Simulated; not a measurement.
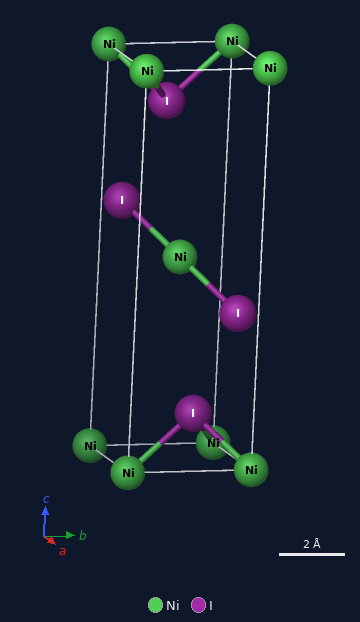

*The structure as given in the input (ball-and-stick view of the reduced cell, seen slightly off an axis).*

Near neighbours in the crystal (not all of them lie inside the picture): Ni has 6 I at 2.76 Å; I has 3 Ni at 2.76 Å.

**Single-point calculation, with input and output: NiI2 (part 1 of 2)**

The run: single-point calculation of NiI2 (R-3m, 6 atoms in the cell). Method and program: DFT PBE+U+D3(BJ), scalar-relativistic, plane waves, PAW, Ueff = 6.2 eV on Ni d, spin-polarised.

The structure derives from an entry of the Crystallography Open Database. Figures and captions count atoms from 1; the log counts them from 0 in places.

**The program's output**
```
Ni: projections on atomic orbitals take those of the free atom [Ne] 3s2 3p6 3d8 4s2, of charge +0.00 (hamiltonian.pseudopotentials.projection_atoms); the dataset's partial waves leave at most 1.6e-6 of an orbital's norm unspanned inside its sphere
I: projections on atomic orbitals take those of the free atom [Kr] 4d10 5s2 5p5, of charge +0.00 (hamiltonian.pseudopotentials.projection_atoms); the dataset's partial waves leave at most 9.4e-6 of an orbital's norm unspanned inside its sphere
Engine: dft, aarch64-unknown-linux-gnu
Pseudopotentials: kind: paw
Pseudopotential: Ni, paw, valence charge 18, recommended cutoff 420 eV (normal), Ni.paw
Pseudopotential: I, paw, valence charge 17, recommended cutoff 420 eV (normal), I.paw
Functional definition: PBE
  parameter kappa = 0.804
  parameter beta = 0.06672455060314922
  exchange = pbe_x(kappa = kappa, mu = beta*pi^2/3)
  correlation = pbe_c(beta = beta)
Crystal: 6 atoms, lattice volume = 178.568 Å³
Basis set: ecut = 420 eV, 3549 PW (Γ), exchange–correlation on 180×180×180 points (8 copies of the dense FFT grid, shifted against one another)
Bands: 65, of which v1, the nominal top of the filled ones, is band 52 counted from 1 (51 counted from 0)
Symmetry: 12 space group operations
Space group: R-3m (ITA 166), of the structure as read, at distance tolerance 5.6e-5 Å
Magnetic group: BNS 166.102 (UNI 1332), of the structure as read, at distance tolerance 5.6e-5 Å
k-points: 13 of 64
Non-local potential: Ni, projectors of the file, l = 0: 3, l = 1: 2, l = 2: 3, l = 3: 1
Non-local potential: I, projectors of the file, l = 0: 2, l = 1: 2, l = 2: 2, l = 3: 2
PAW form: soft (Blöchl's): semilocal exchange-correlation on the pseudo side does not see the compensation charge
PAW one-centre angular grid: Ni, 590 points (default); XC on 64 Gauss nodes
PAW one-centre angular grid: I, 590 points (default); XC on 64 Gauss nodes
Initial density: superposition of atomic densities (chi_scale 0.1, normalization cell, long waves kept (reshape's long-wave potential 0.10 eV rms))
Starting moments: Σ|m| = 4 μB on 2 of 6 sites
Starting magnetic order: antiferromagnet; a translation exchanges its spin sublattices: spin-degenerate at every k-point
Initial wavefunctions: pseudopotential atomic-orbital guess
Functional: x = pbe(κ = 0.804, μ = 0.2195149727645171), c = pbe(β = 0.06672455060314922)
SCF iter   1: F=—  HF=-41741.949428 eV  |F-HF|=—  |Δ(HF+E_count)|=         —  Δρ=1.43e-1 (↑1.43e-1 ↓1.43e-1)  dr2=9.45e1  dr2_m=1.33e1  M=0.000 μB ∫|m|=0.696 μB  β_m=0.30  ethr=3.10e-3  ⟨swp⟩=6.8  Hψ=3284  notcnv=0  defer=23
preconditioner: auto → Kerker (q_TF=auto, 2.493 Å⁻¹)  [metal: Δε(μ)=0.046 eV  Ē_g=11.611 eV  σ=0.050 eV  W_gap=0.46  n_scr=52 (ndim 8)  ℏωp=19.3 eV  f_vac=0.088  D(μ)=8.56/eV (n_scr^D=72)]
spin=Collinear: Kerker preconditioning applied to the charge; magnetization (m = ρ↑ − ρ↓) channel mixes plain (no charge-response kernel on spin).
SCF iter   2: F=—  HF=-41730.685104 eV  |F-HF|=—  |Δ(HF+E_count)|=    1.13e1  Δρ=4.74e-2 (↑4.74e-2 ↓4.74e-2)  dr2=1.41e1  dr2_m=2.71e0  M=0.000 μB ∫|m|=1.805 μB  β_m=0.30  ethr=3.10e-3  ⟨swp⟩=4.0  Hψ=2111  notcnv=0  defer=86
SCF iter   3: F=—  HF=-41729.075744 eV  |F-HF|=—  |Δ(HF+E_count)|=    1.61e0  Δρ=2.35e-2 (↑2.35e-2 ↓2.35e-2)  dr2=4.30e0  dr2_m=4.86e-1  M=0.000 μB ∫|m|=2.668 μB  β_m=0.30  ethr=3.10e-3  ⟨swp⟩=2.8  Hψ=1086  notcnv=0  defer=98
SCF iter   4: F=—  HF=-41728.571841 eV  |F-HF|=—  |Δ(HF+E_count)|=   5.04e-1  Δρ=1.71e-2 (↑1.71e-2 ↓1.71e-2)  dr2=5.76e-1  dr2_m=3.44e-1  M=0.000 μB ∫|m|=3.769 μB  β_m=1.00  ethr=3.10e-3  ⟨swp⟩=2.9  Hψ=1692  notcnv=0  defer=97
SCF iter   5: F=—  HF=-41729.313896 eV  |F-HF|=—  |Δ(HF+E_count)|=   7.42e-1  Δρ=1.42e-2 (↑1.42e-2 ↓1.42e-2)  dr2=8.71e-1  dr2_m=1.34e-1  M=0.000 μB ∫|m|=3.993 μB  β_m=1.00  ethr=5.53e-4  ⟨swp⟩=2.5  Hψ=1562  notcnv=0  defer=97
SCF iter   6: F=—  HF=-41729.764127 eV  |F-HF|=—  |Δ(HF+E_count)|=   4.50e-1  Δρ=2.45e-2 (↑2.45e-2 ↓2.45e-2)  dr2=2.91e0  dr2_m=2.56e-1  M=0.000 μB ∫|m|=3.877 μB  β_m=0.30  ethr=5.53e-4  ⟨swp⟩=3.5  Hψ=1533  notcnv=0  defer=104
SCF iter   7: F=—  HF=-41729.803308 eV  |F-HF|=—  |Δ(HF+E_count)|=   3.92e-2  Δρ=5.63e-3 (↑5.63e-3 ↓5.63e-3)  dr2=3.65e-2  dr2_m=4.21e-2  M=0.000 μB ∫|m|=4.010 μB  β_m=1.00  ethr=5.53e-4  ⟨swp⟩=3.0  Hψ=1311  notcnv=0  defer=104
SCF iter   8: F=—  HF=-41730.126212 eV  |F-HF|=—  |Δ(HF+E_count)|=   3.23e-1  Δρ=4.21e-3 (↑4.21e-3 ↓4.21e-3)  dr2=7.94e-2  dr2_m=1.47e-2  M=0.000 μB ∫|m|=4.021 μB  β_m=1.00  ethr=3.51e-5  ⟨swp⟩=2.0  Hψ=1482  notcnv=0  defer=104
SCF iter   9: F=—  HF=-41730.318781 eV  |F-HF|=—  |Δ(HF+E_count)|=   1.93e-1  Δρ=3.91e-3 (↑3.91e-3 ↓3.91e-3)  dr2=7.94e-2  dr2_m=7.93e-3  M=0.000 μB ∫|m|=4.025 μB  β_m=1.00  ethr=3.51e-5  ⟨swp⟩=2.0  Hψ=1297  notcnv=0  defer=106
SCF iter  10: F=—  HF=-41730.445498 eV  |F-HF|=—  |Δ(HF+E_count)|=   1.27e-1  Δρ=1.86e-3 (↑1.86e-3 ↓1.86e-3)  dr2=1.51e-2  dr2_m=1.21e-3  M=0.000 μB ∫|m|=4.022 μB  β_m=0.30  ethr=3.51e-5  ⟨swp⟩=2.1  Hψ=1453  notcnv=0  defer=106
Mixer restart at iter 10: flushing history
spin-set hold released at iteration 10 (site moments contracting): the magnetisation degrees of freedom join the quasi-Newton model from the next iteration; the mixer history was flushed
SCF iter  11: F=—  HF=-41730.553558 eV  |F-HF|=—  |Δ(HF+E_count)|=   1.08e-1  Δρ=4.46e-3 (↑4.46e-3 ↓4.46e-3)  dr2=8.07e-2  dr2_m=1.54e-2  M=0.000 μB ∫|m|=4.036 μB  β_m=0.65  ethr=1.45e-5  ⟨swp⟩=2.0  Hψ=1516  notcnv=0  defer=106
SCF iter  12: F=—  HF=-41730.677435 eV  |F-HF|=—  |Δ(HF+E_count)|=   1.24e-1  Δρ=5.76e-3 (↑5.76e-3 ↓5.76e-3)  dr2=1.28e-1  dr2_m=3.53e-2  M=0.000 μB ∫|m|=4.049 μB  β_m=0.60  ethr=1.45e-5  ⟨swp⟩=2.0  Hψ=1459  notcnv=0  defer=106
SCF iter  13: F=—  HF=-41730.742728 eV  |F-HF|=—  |Δ(HF+E_count)|=   6.53e-2  Δρ=5.77e-3 (↑5.77e-3 ↓5.77e-3)  dr2=1.78e-1  dr2_m=1.51e-2  M=0.000 μB ∫|m|=4.054 μB  β_m=0.64  ethr=1.45e-5  ⟨swp⟩=2.1  Hψ=1712  notcnv=0  defer=109
SCF iter  14: F=—  HF=-41730.724490 eV  |F-HF|=—  |Δ(HF+E_count)|=   1.82e-2  Δρ=9.22e-4 (↑9.22e-4 ↓9.22e-4)  dr2=1.10e-2  dr2_m=4.34e-4  M=0.000 μB ∫|m|=4.043 μB  β_m=0.76  ethr=1.45e-5  ⟨swp⟩=2.3  Hψ=1478  notcnv=0  defer=109
SCF iter  15: F=—  HF=-41730.723693 eV  |F-HF|=—  |Δ(HF+E_count)|=   7.96e-4  Δρ=1.84e-4 (↑1.84e-4 ↓1.84e-4)  dr2=1.16e-3  dr2_m=4.30e-6  M=0.000 μB ∫|m|=4.040 μB  β_m=0.88  ethr=1.06e-5  ⟨swp⟩=2.0  Hψ=1042  notcnv=0  defer=109
SCF iter  16: F=—  HF=-41730.723588 eV  |F-HF|=—  |Δ(HF+E_count)|=   1.05e-4  Δρ=2.11e-4 (↑2.11e-4 ↓2.11e-4)  dr2=3.42e-4  dr2_m=2.64e-5  M=0.000 μB ∫|m|=4.040 μB  β_m=0.94  ethr=1.11e-6  ⟨swp⟩=2.0  Hψ=855  notcnv=0  defer=109
SCF iter  17: F=—  HF=-41730.723596 eV  |F-HF|=—  |Δ(HF+E_count)|=   8.30e-6  Δρ=7.24e-5 (↑7.24e-5 ↓7.24e-5)  dr2=4.09e-5  dr2_m=3.56e-7  M=0.000 μB ∫|m|=4.040 μB  β_m=0.97  ethr=3.29e-7  ⟨swp⟩=2.0  Hψ=907  notcnv=0  defer=109
SCF iter  18: F=—  HF=-41730.723603 eV  |F-HF|=—  |Δ(HF+E_count)|=   6.49e-6  Δρ=3.36e-5 (↑3.36e-5 ↓3.36e-5)  dr2=6.64e-6  dr2_m=4.69e-7  M=0.000 μB ∫|m|=4.040 μB  β_m=0.98  ethr=3.93e-8  ⟨swp⟩=2.0  Hψ=996  notcnv=0  defer=109
SCF iter  19: F=—  HF=-41730.723605 eV  |F-HF|=—  |Δ(HF+E_count)|=   2.20e-6  Δρ=5.84e-6 (↑5.84e-6 ↓5.84e-6)  dr2=3.70e-7  dr2_m=3.78e-10  M=0.000 μB ∫|m|=4.040 μB  β_m=0.96  ethr=6.38e-9  ⟨swp⟩=2.0  Hψ=999  notcnv=0  defer=109
SCF iter  20: F=—  HF=-41730.723606 eV  |F-HF|=—  |Δ(HF+E_count)|=   6.17e-7  Δρ=4.41e-6 (↑4.41e-6 ↓4.41e-6)  dr2=1.17e-7  dr2_m=6.39e-9  M=0.000 μB ∫|m|=4.040 μB  β_m=0.98  ethr=3.56e-10  ⟨swp⟩=2.0  Hψ=1308  notcnv=0  defer=109
SCF iter  21: F=-41730.723606 eV  HF=-41730.723606 eV  |F-HF|=1.35e-8  |Δ(HF+E_count)|=   8.41e-8  Δρ=9.81e-7 (↑9.81e-7 ↓9.81e-7)  dr2=8.55e-9  dr2_m=2.83e-11  M=0.000 μB ∫|m|=4.040 μB  ethr=9.62e-11  ⟨swp⟩=14.2  Hψ=4405  notcnv=0
SCF 1 converged in 21 iterations: F = -41730.723606 eV  dr2 = 8.55e-9
  greatest PAW one-centre occupation: 1.002 electrons in one spin orbital (limit 2), on the Ni atom at site 3 (counted from 0), in its partial waves of l = 1
Symmetry: 6 space group operations
k-points: 14 of 64
Initial density: read from a saved state, or passed on in memory by an earlier SCF of this step, an earlier step, the calling program or the single point that the run made first
Starting moments: Σ|m| = 4 μB on 2 of 6 sites; this step starts from the density that it was given
Initial wavefunctions: those read from a saved state, or passed on in memory by an earlier step or the calling program
the translation (0.5, 0.5, 0.5) carries every atom to within crystal.symmetry.tolerance of an atom of its element with the starting moment reversed, but both spin channels are solved: the run starts from a saved state that isn't shown to keep it, or this solve from the single point that its walk made first
iter 1 solved again at ethr=8.23e-12 eV; its pass at ethr=9.62e-7 eV (dr2=8.56e-9 eV) is discarded
SCF iter   1: F=—  HF=-41730.723606 eV  |F-HF|=—  |Δ(HF+E_count)|=         —  Δρ=9.82e-7 (↑9.82e-7 ↓9.82e-7)  dr2=8.56e-9  dr2_m=2.84e-11  M=0.000 μB ∫|m|=4.040 μB  ethr=8.23e-12  ⟨swp⟩=1.0  Hψ=7046  notcnv=0
preconditioner: auto → Resta (q_TF=auto, 2.493 Å⁻¹)  ε∞=4.2  [insulator: Δε(μ)=1.444 eV  Ē_g=10.766 eV  σ=0.050 eV  W_gap=1.00  n_scr=52 (ndim 8)  ℏωp=19.3 eV  f_vac=0.107  D(μ)=0.00/eV (n_scr^D=0)  ε∞_Penn≈4.2]
spin=Collinear: Resta preconditioning applied to the charge; magnetization (m = ρ↑ − ρ↓) channel mixes plain (no charge-response kernel on spin).
SCF iter   2: F=—  HF=-41730.719316 eV  |F-HF|=—  |Δ(HF+E_count)|=   4.29e-3  Δρ=1.85e-3 (↑1.85e-3 ↓1.85e-3)  dr2=1.90e-2  dr2_m=1.39e-3  M=0.000 μB ∫|m|=4.035 μB  ethr=9.62e-7  ⟨swp⟩=1.2  Hψ=6639  notcnv=0
SCF iter   3: F=—  HF=-41730.723605 eV  |F-HF|=—  |Δ(HF+E_count)|=   4.29e-3  Δρ=4.50e-5 (↑4.50e-5 ↓4.50e-5)  dr2=1.13e-5  dr2_m=3.85e-7  M=0.000 μB ∫|m|=4.040 μB  ethr=9.62e-7  ⟨swp⟩=1.0  Hψ=3842  notcnv=0
SCF iter   4: F=-41730.723606 eV  HF=-41730.723606 eV  |F-HF|=2.91e-10  |Δ(HF+E_count)|=   8.91e-7  Δρ=2.63e-7 (↑2.63e-7 ↓2.15e-7)  dr2=1.19e-10  dr2_m=5.19e-11  M=0.000 μB ∫|m|=4.040 μB  ethr=9.62e-11  ⟨swp⟩=1.9  Hψ=3880  notcnv=0
SCF 2 converged in 4 iterations: F = -41730.723606 eV  dr2 = 1.19e-10
SCF converged after 21 iterations
Magnetization: 0.0000 μB (52.0000 up, 52.0000 down)
Absolute magnetization: 4.0386 μB (∫|ρ↑−ρ↓|, with the PAW one-centre terms)
Spin contamination: 1.9962 ħ² per cell (⟨S²⟩ above its minimum at these occupations)
Per-site moments (μB) at R_I (Å): [(1.5243361694389854, 1.1404826018988723), (-0.1425048965665511, 1.140482601898872), (0.1425048965665505, 1.1404826018988723), (-1.5243361694389843, 1.1404826018988714), (0.14250489656655127, 1.1404826018988727), (-0.14250489656655102, 1.1404826018988714)]
Free energy (F): -41730.723606 eV
Harris-Foulkes:  -41730.723606 eV  (|F-HF|=1.35e-8)
Internal energy: -41730.723606 eV  (E = F + TS)
E sigma→0 (E₀):  -41730.723606 eV
Fermi energy:    8.196613 eV
```

Cost: the PBE+U+D3(BJ) single point behind this (6 atoms in its input) took 16 s of wall time on 8 threads of Arm Neoverse V2, with a peak memory of 2 GiB. Command: `dft run input.yaml --threads 8 --pin off --max-ram 22528MiB --backend cpu --events-out ev --progress --plain --runs-dir out`. The host was shared, so the time is rough. The program was a development build.
